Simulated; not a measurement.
# C₂H₉N₂V: one molecule under many settings

Aim: run C₂H₉N₂V under a spread of inputs, and see what each costs and gives.

Computed with an electronic-structure code, Gaussian basis. Level: the settings change from run to run.

### 1 The molecule

The geometry comes from an earlier relaxation with PBE0-D4 in a triple-zeta def2 set; it is a stationary point, not always the lowest conformer.

SMILES `[CH3][V]([CH3])(=[NH])[NH2]`, 14 atoms, charge 0, spin multiplicity 1.

Atoms are counted from 1 here; the program's logs count them from 0.

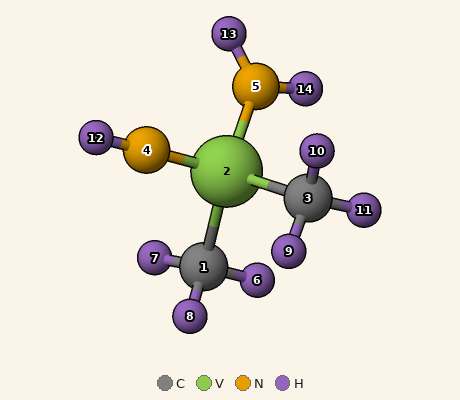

The structure; carbon grey, vanadium green, nitrogen amber, hydrogen purple; atoms are numbered from 1 in the order of the file.

### 2 SVWN5/def2-TZVPD

This run has charge +1, multiplicity 2, a grid of angular degree 23, the search for lower states set to full.

in.yaml

```yaml
crystal:
  periodic: [false, false, false]
  atoms:
    - {symbol: C, position_ang: [-1.844426, 0.196914, -0.201913]}
    - {symbol: V, position_ang: [0.152184, 0.264673, 0.089546]}
    - {symbol: C, position_ang: [0.861257, -1.581552, 0.495260]}
    - {symbol: N, position_ang: [0.406837, 1.165117, 1.396147]}
    - {symbol: N, position_ang: [1.018957, 1.030199, -1.321523]}
    - {symbol: H, position_ang: [-2.027247, -0.378048, -1.118620]}
    - {symbol: H, position_ang: [-2.297106, 1.184776, -0.296656]}
    - {symbol: H, position_ang: [-2.297414, -0.322899, 0.648546]}
    - {symbol: H, position_ang: [0.263513, -2.006578, 1.308127]}
    - {symbol: H, position_ang: [1.911696, -1.581570, 0.789091]}
    - {symbol: H, position_ang: [0.734364, -2.192894, -0.407241]}
    - {symbol: H, position_ang: [0.554674, 1.721247, 2.226205]}
    - {symbol: H, position_ang: [1.575224, 1.869768, -1.340122]}
    - {symbol: H, position_ang: [0.974386, 0.601445, -2.238147]}
basis:
  gaussian: {orbitals: def2-TZVPD, final_grid: {core_spheres: 8, valence_spheres: 7, degree: 23}}
total_charge: 1
magnetization: {spin_polarized: true, initial_magnetization: 1}
hamiltonian: {xc: {name: SVWN5}}
scf: {lower_state_search: full}
output: {forces: true}
```

Run with:

```sh
dft run in.yaml --threads 4 --pin off --events-out ev --progress --plain --max-ram 11315MiB
```

Output, cut to the lines that bear on the results:

```text
Functional definition: SVWN5
  name "SVWN5"
  cite "Dirac, Proc. Camb. Phil. Soc. 26, 376 (1930) doi:10.1017/S0305004100016108"
  cite "Slater, Phys. Rev. 81, 385 (1951) doi:10.1103/PhysRev.81.385"
  cite "Vosko, Wilk & Nusair, Can. J. Phys. 58, 1200 (1980) doi:10.1139/p80-159"
[...]
1618 factors; their error is unknown
[...]
mean field -30779.88365382 eV, -1131.1398609236 hartree, gradient 1.7e-5 eV, S^2 0.755112; 11 other end points of the search recorded, 0 dependent functions left out
[...]
reference -30779.88370639 eV, -1131.1398628553 hartree; 29, 28 occupied and 248, 249 virtual orbitals, 1618 factors
Total energy: -30779.88370639 eV, -1131.1398628553 hartree
Atom 0 at    -1.844426     0.196914    -0.201913 Å, force    -0.503818    -0.180569    -0.186467 eV/Å
Atom 1 at     0.152184     0.264673     0.089546 Å, force    -0.265596    -0.455036    -0.123272 eV/Å
Atom 2 at     0.861257    -1.581552     0.495260 Å, force     0.074442    -0.562320    -0.038382 eV/Å
Atom 3 at     0.406837     1.165117     1.396147 Å, force     0.022515    -0.335585    -0.951460 eV/Å
Atom 4 at     1.018957     1.030199    -1.321523 Å, force    -0.438920    -0.250997     1.063821 eV/Å
Atom 5 at    -2.027247    -0.378048    -1.118620 Å, force     0.311207    -0.197620    -0.312667 eV/Å
Atom 6 at    -2.297106     1.184776    -0.296656 Å, force     0.198944     0.577500     0.053647 eV/Å
Atom 7 at    -2.297414    -0.322899     0.648546 Å, force     0.164284    -0.172361     0.459988 eV/Å
Atom 8 at     0.263513    -2.006578     1.308127 Å, force    -0.365072     0.175267     0.323751 eV/Å
Atom 9 at     1.911696    -1.581570     0.789091 Å, force     0.421575     0.431523     0.111497 eV/Å
Atom 10 at     0.734364    -2.192894    -0.407241 Å, force    -0.169377     0.118935    -0.436315 eV/Å
Atom 11 at     0.554674     1.721247     2.226205 Å, force     0.142555     0.498233     0.717069 eV/Å
Atom 12 at     1.575224     1.869768    -1.340122 Å, force     0.454199     0.698001     0.014364 eV/Å
Atom 13 at     0.974386     0.601445    -2.238147 Å, force    -0.046937    -0.344972    -0.695573 eV/Å
Dipole moment:     0.066281     0.014340    -0.223290 e Å
```

Wall time 22 s (4 threads of Arm Neoverse V2, shared host); peak memory 1.1 GiB.

Largest force 1.178 eV/Å, ⟨S²⟩ 0.755.

### 3 r2SCANh/def2-TZVPD

in.yaml, as its differences from that of step 2:

```diff
@@ -18,7 +18,3 @@
 basis:
-  gaussian: {orbitals: def2-TZVPD, final_grid: {core_spheres: 8, valence_spheres: 7, degree: 23}}
-total_charge: 1
-magnetization: {spin_polarized: true, initial_magnetization: 1}
-hamiltonian: {xc: {name: SVWN5}}
-scf: {lower_state_search: full}
-output: {forces: true}
+  gaussian: {orbitals: def2-TZVPD}
+hamiltonian: {xc: {name: r2SCANh}}
```

Launched as before.

Output, cut to the lines that bear on the results:

```text
Functional definition: r2SCANh
  name "r2SCANh"
  cite "Bursch, Neugebauer, Ehlert & Grimme, J. Chem. Phys. 156, 134105 (2022) doi:10.1063/5.0086040"
  cite "Furness, Kaplan, Ning, Perdew & Sun, J. Phys. Chem. Lett. 11, 8208 (2020) doi:10.1021/acs.jpclett.0c02405"
  cite "Furness, Kaplan, Ning, Perdew & Sun, J. Phys. Chem. Lett. 11, 9248 (2020) doi:10.1021/acs.jpclett.0c03077"
  parent r2scan
[...]
1627 factors; their error is unknown
[...]
mean field -30886.69296379 eV, -1135.0650306669 hartree, gradient 4.3e-5 eV, S^2 0.000000; 0 other end points of the search recorded, 0 dependent functions left out
reference -30886.69298396 eV, -1135.0650314082 hartree; 29, 29 occupied and 248, 248 virtual orbitals, 1627 factors
Total energy: -30886.69298396 eV, -1135.0650314082 hartree
```

Wall time 8 s (4 threads of Arm Neoverse V2, shared host); peak memory 0.7 GiB.

### 4 r2SCAN0/6-31G

Options: multiplicity 3, a point charge of 1.00 e beside it, relativity set to scalar.

in.yaml, as its differences from that of step 3:

```diff
@@ -18,3 +18,5 @@
 basis:
-  gaussian: {orbitals: def2-TZVPD}
-hamiltonian: {xc: {name: r2SCANh}}
+  gaussian: {orbitals: 6-31G, point_charges: [{charge: 1.00, position_ang: [4.916, -0.379, -0.308]}]}
+magnetization: {spin_polarized: true, initial_magnetization: 2}
+hamiltonian: {xc: {name: r2SCAN0}, pseudopotentials: {relativity: scalar}}
+output: {forces: true}
```

Launched as before.

Output, cut to the lines that bear on the results:

```text
Functional definition: r2SCAN0
  name "r2SCAN0"
  cite "Bursch, Neugebauer, Ehlert & Grimme, J. Chem. Phys. 156, 134105 (2022) doi:10.1063/5.0086040"
  cite "Furness, Kaplan, Ning, Perdew & Sun, J. Phys. Chem. Lett. 11, 8208 (2020) doi:10.1021/acs.jpclett.0c02405"
  cite "Furness, Kaplan, Ning, Perdew & Sun, J. Phys. Chem. Lett. 11, 9248 (2020) doi:10.1021/acs.jpclett.0c03077"
  parent r2scan
[...]
1205 factors; integrals over basis functions are off by at most 2.3e-4 eV
[...]
mean field -31000.58922084 eV, -1139.2506409117 hartree, gradient 4.2e-7 eV, S^2 2.009614; 12 other end points of the search recorded, 0 dependent functions left out
[...]
reference -31000.58925246 eV, -1139.2506420739 hartree; 30, 28 occupied and 53, 55 virtual orbitals, 1205 factors
Total energy: -31000.58925246 eV, -1139.2506420739 hartree
Relativity: scalar
[...]
Atom 4 at     1.018957     1.030199    -1.321523 Å, force     0.435311    -0.917913    -0.462329 eV/Å
Atom 5 at    -2.027247    -0.378048    -1.118620 Å, force    -0.095248    -0.000903     0.065563 eV/Å
Atom 6 at    -2.297106     1.184776    -0.296656 Å, force     0.033181     0.024386    -0.063984 eV/Å
Atom 7 at    -2.297414    -0.322899     0.648546 Å, force    -0.014460    -0.078154    -0.007035 eV/Å
Atom 8 at     0.263513    -2.006578     1.308127 Å, force     0.087299    -0.106669    -0.047064 eV/Å
Atom 9 at     1.911696    -1.581570     0.789091 Å, force     0.182966    -0.181478     0.099024 eV/Å
Atom 10 at     0.734364    -2.192894    -0.407241 Å, force    -0.014593    -0.090123     0.101043 eV/Å
Atom 11 at     0.554674     1.721247     2.226205 Å, force    -0.110372     0.078432     0.017656 eV/Å
Atom 12 at     1.575224     1.869768    -1.340122 Å, force    -0.228162     0.338480     0.048476 eV/Å
Atom 13 at     0.974386     0.601445    -2.238147 Å, force    -0.064315     0.199844    -0.224055 eV/Å
Dipole moment:    -0.162262     0.415865     0.107554 e Å
```

Run time: 42 s. Hardware: 4 threads of Arm Neoverse V2, shared host; peak memory 0.44 GiB.

Largest force 9.606 eV/Å, dipole 2.21 D, ⟨S²⟩ 2.010.

### 5 SPW92/cc-pVDZ

Set apart from the defaults: the search for lower states set to light.

in.yaml, as its differences from that of step 4:

```diff
@@ -18,5 +18,4 @@
 basis:
-  gaussian: {orbitals: 6-31G, point_charges: [{charge: 1.00, position_ang: [4.916, -0.379, -0.308]}]}
-magnetization: {spin_polarized: true, initial_magnetization: 2}
-hamiltonian: {xc: {name: r2SCAN0}, pseudopotentials: {relativity: scalar}}
-output: {forces: true}
+  gaussian: {orbitals: cc-pVDZ}
+hamiltonian: {xc: {name: SPW92}}
+scf: {lower_state_search: light}
```

Launched as before.

Output:

```text
Functional definition: SPW92
  name "SPW92"
  cite "Dirac, Proc. Camb. Phil. Soc. 26, 376 (1930) doi:10.1017/S0305004100016108"
  cite "Slater, Phys. Rev. 81, 385 (1951) doi:10.1103/PhysRev.81.385"
  cite "Perdew & Wang, Phys. Rev. B 45, 13244 (1992) doi:10.1103/PhysRevB.45.13244"
  exchange = slater_x
  correlation = pw_c
1758 factors; their error is unknown
mean field evaluation 1: about -30763.2005 eV, gradient 1.0e2 eV
mean field evaluation 2: about -30592.6092 eV, gradient 3.4e2 eV
mean field evaluation 4: about -30745.9099 eV, gradient 1.7e2 eV
mean field evaluation 8: about -30786.5843 eV, gradient 3.5e-4 eV
mean field -30786.58430651 eV, -1131.3861053677 hartree, gradient 1.7e-5 eV, S^2 0.000000; 0 other end points of the search recorded, 0 dependent functions left out
reference -30786.58438646 eV, -1131.3861083061 hartree; 29, 29 occupied and 115, 115 virtual orbitals, 1758 factors
Total energy: -30786.58438646 eV, -1131.3861083061 hartree
```

It took 1.1 s on 4 threads of Arm Neoverse V2, shared host.

### 6 rPW86-PBE/def2-TZVP

in.yaml, as its differences from that of step 5:

```diff
@@ -18,4 +18,3 @@
 basis:
-  gaussian: {orbitals: cc-pVDZ}
-hamiltonian: {xc: {name: SPW92}}
-scf: {lower_state_search: light}
+  gaussian: {orbitals: def2-TZVP}
+hamiltonian: {xc: {name: rPW86-PBE}}
```

The command is unchanged.

Output:

```text
Functional definition: rPW86-PBE
  name "rPW86-PBE"
  cite "Murray, Lee & Langreth, J. Chem. Theory Comput. 5, 2754 (2009) doi:10.1021/ct900365q"
  cite "Perdew, Burke & Ernzerhof, Phys. Rev. Lett. 77, 3865 (1996) doi:10.1103/PhysRevLett.77.3865"
  parent pbe
  exchange = rpw86_x
  correlation = pbe_c
1500 factors; their error is unknown
mean field evaluation 1: about -30883.5776 eV, gradient 1.4e2 eV
mean field evaluation 2: about -30491.6106 eV, gradient 5.2e2 eV
mean field evaluation 4: about -30845.1431 eV, gradient 2.4e2 eV
mean field evaluation 8: about -30919.4471 eV, gradient 4.3e-1 eV
mean field -30919.44735680 eV, -1136.2687324084 hartree, gradient 2.1e-5 eV, S^2 0.000000; 0 other end points of the search recorded, 0 dependent functions left out
reference -30919.44748415 eV, -1136.2687370884 hartree; 29, 29 occupied and 194, 194 virtual orbitals, 1500 factors
Total energy: -30919.44748415 eV, -1136.2687370884 hartree
```

Run time: 6 s. Hardware: 4 threads of Arm Neoverse V2, shared host; peak memory 0.39 GiB.

### 7 SPW92/def2-TZVP

Set apart from the defaults: charge -1, multiplicity 2, a point charge of -1.00 e beside it, relativity set to scalar.

in.yaml, as its differences from that of step 6:

```diff
@@ -18,3 +18,6 @@
 basis:
-  gaussian: {orbitals: def2-TZVP}
-hamiltonian: {xc: {name: rPW86-PBE}}
+  gaussian: {orbitals: def2-TZVP, point_charges: [{charge: -1.00, position_ang: [5.617, 0.310, 0.650]}]}
+total_charge: -1
+magnetization: {spin_polarized: true, initial_magnetization: 1}
+hamiltonian: {xc: {name: SPW92}, pseudopotentials: {relativity: scalar}}
+output: {forces: true}
```

The command is unchanged.

Output, cut to the lines that bear on the results:

```text
Functional definition: SPW92
  name "SPW92"
  cite "Dirac, Proc. Camb. Phil. Soc. 26, 376 (1930) doi:10.1017/S0305004100016108"
  cite "Slater, Phys. Rev. 81, 385 (1951) doi:10.1103/PhysRev.81.385"
  cite "Perdew & Wang, Phys. Rev. B 45, 13244 (1992) doi:10.1103/PhysRevB.45.13244"
[...]
1500 factors; their error is unknown
[...]
mean field -30908.74337643 eV, -1135.8753683851 hartree, gradient 5.8e-6 eV, S^2 0.755575; 8 other end points of the search recorded, 0 dependent functions left out
[...]
reference -30908.74342389 eV, -1135.8753701291 hartree; 30, 29 occupied and 193, 194 virtual orbitals, 1500 factors
Total energy: -30908.74342389 eV, -1135.8753701291 hartree
Relativity: scalar
Atom 0 at    -1.844426     0.196914    -0.201913 Å, force    -0.238954    -0.296120     0.114795 eV/Å
Atom 1 at     0.152184     0.264673     0.089546 Å, force     0.442628    -0.196412    -1.217726 eV/Å
[...]
Atom 4 at     1.018957     1.030199    -1.321523 Å, force    -0.347228    -0.148288    -0.540566 eV/Å
Atom 5 at    -2.027247    -0.378048    -1.118620 Å, force    -0.170786    -0.236775    -0.329063 eV/Å
Atom 6 at    -2.297106     1.184776    -0.296656 Å, force    -0.314116     0.514339    -0.114962 eV/Å
Atom 7 at    -2.297414    -0.322899     0.648546 Å, force    -0.332177    -0.212316     0.193986 eV/Å
Atom 8 at     0.263513    -2.006578     1.308127 Å, force    -0.185672    -0.352317     0.240774 eV/Å
Atom 9 at     1.911696    -1.581570     0.789091 Å, force     0.459279     0.030285     0.043035 eV/Å
Atom 10 at     0.734364    -2.192894    -0.407241 Å, force    -0.054955    -0.325742    -0.304411 eV/Å
Atom 11 at     0.554674     1.721247     2.226205 Å, force     0.145938     0.151850     0.344602 eV/Å
Atom 12 at     1.575224     1.869768    -1.340122 Å, force     0.397537     0.295442     0.086334 eV/Å
Atom 13 at     0.974386     0.601445    -2.238147 Å, force     0.157065    -0.143198    -0.714166 eV/Å
Dipole moment:     0.597266     0.231149    -0.262528 e Å
```

It took 7 s on 4 threads of Arm Neoverse V2, shared host; peak memory 0.47 GiB.

Largest force 2.299 eV/Å, ⟨S²⟩ 0.756.

### 8 rPW86-PBE/aug-cc-pVDZ

Set apart from the defaults: charge -1, multiplicity 2, atoms shaken by 0.15 Å, density fitting with def2-universal-jkfit, a point charge of -1.00 e beside it.

in.yaml

```yaml
crystal:
  periodic: [false, false, false]
  atoms:
    - {symbol: C, position_ang: [-1.617010, 0.520917, -0.404638]}
    - {symbol: V, position_ang: [0.048555, 0.104440, 0.383613]}
    - {symbol: C, position_ang: [0.741044, -1.636656, 0.349437]}
    - {symbol: N, position_ang: [0.160373, 1.249404, 1.290418]}
    - {symbol: N, position_ang: [1.000724, 0.970533, -1.293506]}
    - {symbol: H, position_ang: [-2.154262, -0.656462, -1.139675]}
    - {symbol: H, position_ang: [-2.223847, 1.393893, -0.298110]}
    - {symbol: H, position_ang: [-1.969660, -0.037272, 0.752939]}
    - {symbol: H, position_ang: [0.171254, -2.057651, 1.204197]}
    - {symbol: H, position_ang: [2.177535, -1.531526, 0.920387]}
    - {symbol: H, position_ang: [0.929791, -2.456187, -0.455621]}
    - {symbol: H, position_ang: [0.434885, 1.500762, 2.152071]}
    - {symbol: H, position_ang: [1.248375, 2.091217, -1.411635]}
    - {symbol: H, position_ang: [1.028264, 0.608211, -2.329340]}
basis:
  gaussian: {orbitals: aug-cc-pVDZ, fitting: {mean_field: def2-universal-jkfit}, point_charges: [{charge: -1.00, position_ang: [5.247, -0.579, -0.055]}]}
total_charge: -1
magnetization: {spin_polarized: true, initial_magnetization: 1}
hamiltonian: {xc: {name: rPW86-PBE}}
```

Same command.

Output:

```text
Functional definition: rPW86-PBE
  name "rPW86-PBE"
  cite "Murray, Lee & Langreth, J. Chem. Theory Comput. 5, 2754 (2009) doi:10.1021/ct900365q"
  cite "Perdew, Burke & Ernzerhof, Phys. Rev. Lett. 77, 3865 (1996) doi:10.1103/PhysRevLett.77.3865"
  parent pbe
  exchange = rpw86_x
  correlation = pbe_c
730 factors; integrals over basis functions are off by at most 3.9e-1 eV
mean field evaluation 1: about -30882.6165 eV, gradient 7.4e1 eV
mean field evaluation 2: about -30114.7462 eV, gradient 2.6e2 eV
mean field evaluation 4: about -30884.3713 eV, gradient 8.4e1 eV
mean field evaluation 8: about -30898.7690 eV, gradient 4.8e1 eV
mean field evaluation 16: about -30910.0986 eV, gradient 3.6e-2 eV
mean field evaluation 32: about -30907.2388 eV, gradient 2.1e1 eV
mean field evaluation 64: about -30906.8817 eV, gradient 6.7e0 eV
mean field -30910.09859766 eV, -1135.9251718465 hartree, gradient 1.4e-5 eV, S^2 0.750096; 10 other end points of the search recorded, 0 dependent functions left out
reference -30910.09876300 eV, -1135.9251779229 hartree; 30, 29 occupied and 202, 203 virtual orbitals, 730 factors
Total energy: -30910.09876300 eV, -1135.9251779229 hartree
```

Wall time 83 s (4 threads of Arm Neoverse V2, shared host); peak memory 0.97 GiB.

⟨S²⟩ 0.750.

### 9 wB97M-V/def2-TZVPD

This run has a point charge of -1.00 e beside it, relativity set to none, high accuracy.

in.yaml

```yaml
crystal:
  periodic: [false, false, false]
  atoms:
    - {symbol: C, position_ang: [-1.844426, 0.196914, -0.201913]}
    - {symbol: V, position_ang: [0.152184, 0.264673, 0.089546]}
    - {symbol: C, position_ang: [0.861257, -1.581552, 0.495260]}
    - {symbol: N, position_ang: [0.406837, 1.165117, 1.396147]}
    - {symbol: N, position_ang: [1.018957, 1.030199, -1.321523]}
    - {symbol: H, position_ang: [-2.027247, -0.378048, -1.118620]}
    - {symbol: H, position_ang: [-2.297106, 1.184776, -0.296656]}
    - {symbol: H, position_ang: [-2.297414, -0.322899, 0.648546]}
    - {symbol: H, position_ang: [0.263513, -2.006578, 1.308127]}
    - {symbol: H, position_ang: [1.911696, -1.581570, 0.789091]}
    - {symbol: H, position_ang: [0.734364, -2.192894, -0.407241]}
    - {symbol: H, position_ang: [0.554674, 1.721247, 2.226205]}
    - {symbol: H, position_ang: [1.575224, 1.869768, -1.340122]}
    - {symbol: H, position_ang: [0.974386, 0.601445, -2.238147]}
basis:
  gaussian: {orbitals: def2-TZVPD, point_charges: [{charge: -1.00, position_ang: [5.835, 0.038, 0.094]}]}
hamiltonian: {xc: {name: wB97M-V}, pseudopotentials: {relativity: none}}
accuracy: high
output: {forces: true}
```

Same command.

Output, cut to the lines that bear on the results:

```text
Functional definition: wB97M-V
  name "wB97M-V"
  cite "Mardirossian & Head-Gordon, J. Chem. Phys. 144, 214110 (2016) doi:10.1063/1.4952647"
  cite "Becke, J. Chem. Phys. 107, 8554 (1997) doi:10.1063/1.475007"
  cite "Vydrov & Van Voorhis, J. Chem. Phys. 133, 244103 (2010) doi:10.1063/1.3521275"
  # Of w^i u^j: cxij and so on, Table III.
[...]
  gx(w, u) = 1 - cx + cx01*u + cx10*w
  gss(w, u) = css00 + css04*u^4 + css10*w + css20*w^2 + css43*w^4*u^3
  gos(w, u) = cos00 + cos10*w + (cos20 + cos21*u)*w^2 + (cos60 + cos61*u)*w^6
[...]
      + integral(e_c_pw_mod_opposite_spin*gos(b97_w_opposite, b97_u_opposite)) + vv10(b, c)
4792 factors; integrals over basis functions are off by at most 4.0e-9 eV
735 factors; integrals over basis functions are off by at most 1.7e-9 eV
[...]
Atom 4 at     1.018957     1.030199    -1.321523 Å, force    -0.342429     0.046711     0.031152 eV/Å
Atom 5 at    -2.027247    -0.378048    -1.118620 Å, force    -0.045565     0.022207     0.041622 eV/Å
Atom 6 at    -2.297106     1.184776    -0.296656 Å, force     0.005027    -0.047439    -0.007151 eV/Å
Atom 7 at    -2.297414    -0.322899     0.648546 Å, force    -0.014601     0.011384    -0.056899 eV/Å
Atom 8 at     0.263513    -2.006578     1.308127 Å, force    -0.006379    -0.011876    -0.025313 eV/Å
Atom 9 at     1.911696    -1.581570     0.789091 Å, force    -0.020098     0.074077    -0.071510 eV/Å
Atom 10 at     0.734364    -2.192894    -0.407241 Å, force     0.010091     0.019465     0.027410 eV/Å
Atom 11 at     0.554674     1.721247     2.226205 Å, force     0.103763    -0.029272    -0.030468 eV/Å
Atom 12 at     1.575224     1.869768    -1.340122 Å, force     0.156074    -0.062863     0.039363 eV/Å
Atom 13 at     0.974386     0.601445    -2.238147 Å, force     0.094622    -0.048997     0.014626 eV/Å
Dipole moment:     0.440553     0.107185    -0.166790 e Å
```

Run time: 2 min. Hardware: 4 threads of Arm Neoverse V2, shared host; peak memory 3.5 GiB.

Largest force 0.540 eV/Å, dipole 2.32 D.

### 10 All runs side by side

```csv
level,charge,multiplicity,geometry,functions,energy (eV),time
SVWN5/def2-TZVPD,1,2,relaxed,277,-30779.884,22 s
r2SCANh/def2-TZVPD,0,1,relaxed,277,-30886.693,8 s
r2SCAN0/6-31G,0,3,"relaxed, point charge",83,-31000.589,42 s
SPW92/cc-pVDZ,0,1,relaxed,144,-30786.584,1.1 s
rPW86-PBE/def2-TZVP,0,1,relaxed,223,-30919.447,6 s
SPW92/def2-TZVP,-1,2,"relaxed, point charge",223,-30908.743,7 s
rPW86-PBE/aug-cc-pVDZ,-1,2,"shaken, point charge",232,-30910.099,83 s
wB97M-V/def2-TZVPD,0,1,"relaxed, point charge",277,-30885.969,2 min
```

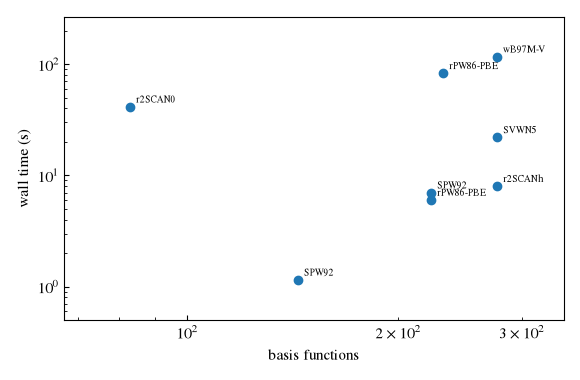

Wall time against the number of basis functions (shared host).

### 11 Summary of results

| quantity | value |
| --- | --- |
| runs | 8 |
| quickest | SPW92/cc-pVDZ, 1.1 s |
| slowest | wB97M-V/def2-TZVPD, 2 min |
| spread of total energies, same state and geometry | 132.9 eV |

What this shows: Run time spans a factor of 102, from SPW92/cc-pVDZ to wB97M-V/def2-TZVPD. The jobs differ in tasks and options as well as level. Total energies at one charge and spin differ by 133 eV between levels, so only differences within one level mean anything.
